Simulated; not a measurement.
# C2H2ClN: one molecule under many settings, part 2 of 2

Gaussian basis; the settings change from run to run.

**7. B97/aug-cc-pVTZ**

Set apart from the defaults: high accuracy, the search for lower states set to light.

Contents of in.yaml:

```yaml
crystal:
  periodic: [false, false, false]
  atoms:
    - {symbol: N, position_ang: [0.552559, -1.910681, 0.861349]}
    - {symbol: C, position_ang: [0.296757, -0.882109, 0.418667]}
    - {symbol: C, position_ang: [-0.003959, 0.426702, -0.127221]}
    - {symbol: Cl, position_ang: [-1.460297, 0.394091, -1.142066]}
    - {symbol: H, position_ang: [0.828299, 0.772064, -0.739892]}
    - {symbol: H, position_ang: [-0.171361, 1.135833, 0.682964]}
basis:
  gaussian: {orbitals: aug-cc-pVTZ}
hamiltonian: {xc: {name: B97}}
accuracy: high
scf: {lower_state_search: light}
output: {forces: true}
```

Command:

```
dft run in.yaml --threads 2 --pin off --events-out ev --progress --plain --max-ram 4352MiB
```

The program printed:

```text
Functional definition: B97
  name "B97"
  cite "Becke, J. Chem. Phys. 107, 8554 (1997) doi:10.1063/1.475007"
  parameter cx = 0.1943
  parameter cx0 = 0.8094
  parameter cx1 = 0.5073
  parameter cx2 = 0.7481
  parameter css0 = 0.1737
  parameter css1 = 2.3487
  parameter css2 = -2.4868
  parameter cos0 = 0.9454
  parameter cos1 = 0.7471
  parameter cos2 = -4.5961
  exchange = spin_sum(e_x_unif_s*poly(b97_u_x, cx0, cx1, cx2)) + cx*exact_x
  correlation = spin_sum(e_c_pw_same_spin*poly(b97_u_same, css0, css1, css2))
      + integral(e_c_pw_opposite_spin*poly(b97_u_opposite, cos0, cos1, cos2))
3437 factors; integrals over basis functions are off by at most 3.6e-9 eV
mean field evaluation 1: about -16111.5157 eV, gradient 5.1e1 eV
mean field evaluation 2: about -16105.9351 eV, gradient 6.9e1 eV
mean field evaluation 4: about -16117.1710 eV, gradient 5.8e0 eV
mean field evaluation 8: about -16117.4019 eV, gradient 8.1e-1 eV
mean field evaluation 16: about -16117.4034 eV, gradient 2.2e-4 eV
mean field -16117.40344392 eV, -592.3036517958 hartree, gradient 2.9e-8 eV, S^2 0.000000; 0 other end points of the search recorded, 0 dependent functions left out
the calculation of the forces begins
reference -16117.40344702 eV, -592.3036519094 hartree; 19, 19 occupied and 215, 215 virtual orbitals, 3437 factors
Total energy: -16117.40344702 eV, -592.3036519094 hartree
Atom 0 at     0.552559    -1.910681     0.861349 Å, force     0.111926    -0.444792     0.192352 eV/Å
Atom 1 at     0.296757    -0.882109     0.418667 Å, force    -0.030543     0.177172    -0.066754 eV/Å
Atom 2 at    -0.003959     0.426702    -0.127221 Å, force     0.380957     0.218096     0.211891 eV/Å
Atom 3 at    -1.460297     0.394091    -1.142066 Å, force    -0.469291     0.013909    -0.333266 eV/Å
Atom 4 at     0.828299     0.772064    -0.739892 Å, force     0.008311     0.016048    -0.008994 eV/Å
Atom 5 at    -0.171361     1.135833     0.682964 Å, force    -0.001361     0.019568     0.004771 eV/Å
Dipole moment:     0.088350     0.669941    -0.109205 e Å
```

Wall time 35 s (2 threads of Intel Xeon Platinum 8488C, shared host); peak memory 1.6 GiB.

Largest force 0.576 eV/Å, dipole 3.29 D.

**8. BCCD(T)/6-31G***

Options: charge -1, multiplicity 2, density fitting with def2-universal-jkfit, a point charge of 2.00 e beside it.

Edit in.yaml of step 7 so:

```diff
@@ -10,6 +10,6 @@
 basis:
-  gaussian: {orbitals: aug-cc-pVTZ}
-hamiltonian: {xc: {name: B97}}
-accuracy: high
-scf: {lower_state_search: light}
-output: {forces: true}
+  gaussian: {orbitals: "6-31G*", fitting: {mean_field: def2-universal-jkfit}, point_charges: [{charge: 2.00, position_ang: [5.520, -0.398, -0.313]}]}
+total_charge: -1
+magnetization: {spin_polarized: true, initial_magnetization: 1}
+hamiltonian: {xc: {name: HF}}
+correlation: {method: bccd_t}
```

Launched as before.

The program printed:

```text
Functional definition: HF
  name "HF"
  cite "Fock, Z. Phys. 61, 126 (1930) doi:10.1007/BF01340294"
  parent pbe
  exchange = exact_x
  correlation = 0
391 factors; integrals over basis functions are off by at most 8.2e-2 eV
mean field evaluation 1: about -16075.4363 eV, gradient 2.5e1 eV
mean field evaluation 2: about -16076.9124 eV, gradient 2.2e1 eV
mean field evaluation 4: about -16078.9391 eV, gradient 1.1e0 eV
mean field evaluation 8: about -16078.9664 eV, gradient 1.4e-2 eV
mean field evaluation 16: about -16078.9630 eV, gradient 2.0e-1 eV
mean field evaluation 32: about -16077.6147 eV, gradient 2.2e0 eV
mean field evaluation 64: about -16077.4543 eV, gradient 2.3e0 eV
mean field -16078.96639101 eV, -590.8911161549 hartree, gradient 3.3e-6 eV, S^2 0.786478; 4 other end points of the search recorded, 0 dependent functions left out
determinant -16078.96639101 eV, -590.8911161549 hartree, with singles and doubles -16094.53699917 eV, -591.4633254506 hartree
determinant -16077.94964191 eV, -590.8537513144 hartree, with singles and doubles -16093.35209021 eV, -591.4197808495 hartree
8 core orbitals not correlated: weight in the atoms' cores, before any rotation towards them, 1.000 or more for the frozen orbitals, at most 0.000 for the correlated occupied ones
reference -16078.96639101 eV, -590.8911161549 hartree; 12, 11 occupied and 48, 49 virtual orbitals, 391 factors
second order -14.83842783 eV of doubles, -0.00000000 eV of singles
cycle   1  -15.53288677 eV  change    3.8e-2 eV  update   1.2e-2
cycle   2  -15.53614203 eV  change   -3.3e-3 eV  update   5.5e-3
cycle   3  -15.53770926 eV  change   -1.6e-3 eV  update   3.3e-3
cycle   4  -15.53481307 eV  change    2.9e-3 eV  update   2.3e-3
cycle   5  -15.53527227 eV  change   -4.6e-4 eV  update   1.2e-3
cycle   6  -15.53576677 eV  change   -4.9e-4 eV  update   7.9e-4
cycle   7  -15.53541400 eV  change    3.5e-4 eV  update   5.0e-4
cycle   8  -15.53544930 eV  change   -3.5e-5 eV  update   2.8e-4
cycle   9  -15.53539697 eV  change    5.2e-5 eV  update   1.3e-4
cycle  10  -15.53537157 eV  change    2.5e-5 eV  update   8.5e-5
cycle  11  -15.53539439 eV  change   -2.3e-5 eV  update   6.3e-5
cycle  12  -15.53539193 eV  change    2.5e-6 eV  update   4.2e-5
cycle  13  -15.53538788 eV  change    4.1e-6 eV  update   2.4e-5
perturbative correction -0.61106873 eV, -0.0224563616 hartree
Total energy: -16095.11284762 eV, -591.4844874906 hartree
```

Wall time 6.5 s (2 threads of Intel Xeon Platinum 8488C, shared host).

⟨S²⟩ 0.786.

**9. PBE0/pcseg-2**

This run has D4 dispersion.

Edit in.yaml of step 8 so:

```diff
@@ -10,6 +10,4 @@
 basis:
-  gaussian: {orbitals: "6-31G*", fitting: {mean_field: def2-universal-jkfit}, point_charges: [{charge: 2.00, position_ang: [5.520, -0.398, -0.313]}]}
-total_charge: -1
-magnetization: {spin_polarized: true, initial_magnetization: 1}
-hamiltonian: {xc: {name: HF}}
-correlation: {method: bccd_t}
+  gaussian: {orbitals: pcseg-2}
+hamiltonian: {xc: {name: PBE0}, dispersion: d4}
+output: {forces: true}
```

Same command.

The program printed:

```text
Functional definition: PBE0
  name "PBE0"
  cite "Adamo & Barone, J. Chem. Phys. 110, 6158 (1999) doi:10.1063/1.478522"
  cite "Perdew, Burke & Ernzerhof, Phys. Rev. Lett. 77, 3865 (1996) doi:10.1103/PhysRevLett.77.3865"
  parent pbe
  parameter a = 0.25
  parameter kappa = 0.804
  parameter beta = 0.06672455060314922
  exchange = (1 - a)*pbe_x(kappa = kappa, mu = beta*pi^2/3) + a*exact_x
  correlation = pbe_c(beta = beta)
849 factors; their error is unknown
mean field evaluation 1: about -16107.1856 eV, gradient 4.6e1 eV
mean field evaluation 2: about -16103.2990 eV, gradient 6.0e1 eV
mean field evaluation 4: about -16111.7760 eV, gradient 4.3e0 eV
mean field evaluation 8: about -16111.8154 eV, gradient 6.6e-2 eV
mean field evaluation 16: about -16111.8749 eV, gradient 3.5e-5 eV
mean field -16111.87485610 eV, -592.1004799408 hartree, gradient 3.5e-5 eV, S^2 0.000000; 0 other end points of the search recorded, 0 dependent functions left out
the calculation of the forces begins
reference -16111.87488280 eV, -592.1004809218 hartree; 19, 19 occupied and 133, 133 virtual orbitals, 849 factors
Total energy: -16111.96391520 eV, -592.1037528023 hartree
Atom 0 at     0.552559    -1.910681     0.861349 Å, force    -0.014274     0.050153    -0.022850 eV/Å
Atom 1 at     0.296757    -0.882109     0.418667 Å, force     0.015879    -0.044616     0.022563 eV/Å
Atom 2 at    -0.003959     0.426702    -0.127221 Å, force     0.036588     0.030623     0.017877 eV/Å
Atom 3 at    -1.460297     0.394091    -1.142066 Å, force    -0.027522    -0.003005    -0.018568 eV/Å
Atom 4 at     0.828299     0.772064    -0.739892 Å, force    -0.021011    -0.010874     0.022800 eV/Å
Atom 5 at    -0.171361     1.135833     0.682964 Å, force     0.010338    -0.022281    -0.021821 eV/Å
Dipole moment:     0.097776     0.678138    -0.104679 e Å
```

Run time: 1.6 s. Hardware: 2 threads of Intel Xeon Platinum 8488C, shared host.

Largest force 0.057 eV/Å, dipole 3.33 D.

**10. wB97X-V/def2-SVPD**

Edit in.yaml of step 9 so:

```diff
@@ -10,4 +10,3 @@
 basis:
-  gaussian: {orbitals: pcseg-2}
-hamiltonian: {xc: {name: PBE0}, dispersion: d4}
-output: {forces: true}
+  gaussian: {orbitals: def2-SVPD}
+hamiltonian: {xc: {name: wB97X-V}}
```

Launched as before.

The program printed:

```text
Functional definition: wB97X-V
  name "wB97X-V"
  cite "Mardirossian & Head-Gordon, Phys. Chem. Chem. Phys. 16, 9904 (2014) doi:10.1039/C3CP54374A"
  cite "Becke, J. Chem. Phys. 107, 8554 (1997) doi:10.1063/1.475007"
  cite "Vydrov & Van Voorhis, J. Chem. Phys. 133, 244103 (2010) doi:10.1063/1.3521275"
  parameter omega = 0.3/bohr
  parameter cx = 0.167
  parameter cx1 = 0.603
  parameter cx2 = 1.194
  parameter css0 = 0.556
  parameter css1 = -0.257
  parameter cos0 = 1.219
  parameter cos1 = -1.850
  parameter b = 6.0
  parameter c = 0.01
  exchange = spin_sum(e_x_unif_sr(omega)*poly(b97_u_x, 1 - cx, cx1, cx2)) + cx*exact_x_sr(omega) + exact_x_lr(omega)
  correlation = spin_sum(e_c_pw_same_spin*poly(b97_u_same, css0, css1))
      + integral(e_c_pw_opposite_spin*poly(b97_u_opposite, cos0, cos1)) + vv10(b, c)
917 factors; their error is unknown
325 factors; integrals over basis functions are off by at most 1.9e-5 eV
mean field evaluation 1: about -16106.3043 eV, gradient 3.5e1 eV
mean field evaluation 2: about -16104.6122 eV, gradient 4.7e1 eV
mean field evaluation 4: about -16109.0862 eV, gradient 1.2e0 eV
mean field evaluation 8: about -16109.1276 eV, gradient 1.7e-1 eV
mean field evaluation 16: about -16109.1277 eV, gradient 4.8e-5 eV
mean field -16109.12771193 eV, -591.9995242545 hartree, gradient 4.8e-5 eV, S^2 0.000000; 0 other end points of the search recorded, 0 dependent functions left out
reference -16109.12770974 eV, -591.9995241740 hartree; 19, 19 occupied and 84, 84 virtual orbitals, 917 factors
Total energy: -16109.12770974 eV, -591.9995241740 hartree
```

It took 2.7 s on 2 threads of Intel Xeon Platinum 8488C, shared host.

**11. All runs side by side**

```tsv
level	charge	multiplicity	geometry	functions	energy (eV)	time
wPBEh/def2-mTZVP	1	2	relaxed	85	-16100.428	7.5 s
revPBE/def2-SVP	1	2	relaxed	70	-16097.305	6.5 s
PBE/aug-pcseg-2	-1	2	relaxed	234	-16110.991	24 s
revPBE0/def2-mTZVP	0	1	relaxed	85	-16116.320	0.9 s
revPBE0/aug-pcseg-2	1	2	scaled	234	-16104.787	13 s
B97/aug-cc-pVTZ	0	1	relaxed	234	-16117.403	35 s
BCCD(T)/6-31G*	-1	2	relaxed, point charge	68	-16095.113	6.5 s
PBE0/pcseg-2	0	1	relaxed	152	-16111.964	1.6 s
wB97X-V/def2-SVPD	0	1	relaxed	103	-16109.128	2.7 s
```

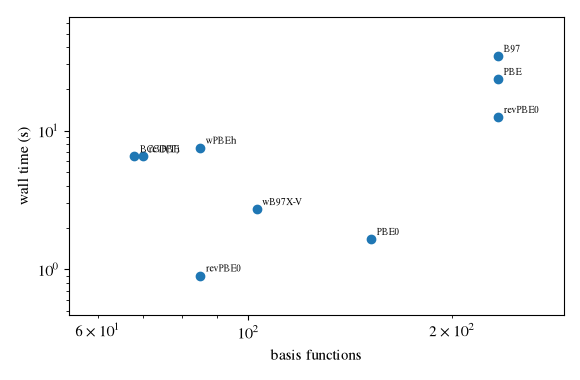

Wall time against the number of basis functions (shared host).

**12. Summary of results**

The summary covers parts 1 to 2.

| quantity | value |
| --- | --- |
| runs | 9 |
| quickest | revPBE0/def2-mTZVP, 0.9 s |
| slowest | B97/aug-cc-pVTZ, 35 s |
| spread of total energies, same state and geometry | 8.3 eV |
| dipole, same state and geometry | 3.29 to 3.33 D |

B97/aug-cc-pVTZ took 38 times as long as revPBE0/def2-mTZVP. The jobs differ in tasks and options as well as level. The totals spread over 8 eV; they can't be compared across methods or bases. At the PBE0-D4/def2-TZVP geometry and in the same state, runs without warnings or point charges leave forces up to 0.58 eV/Å (B97/aug-cc-pVTZ).
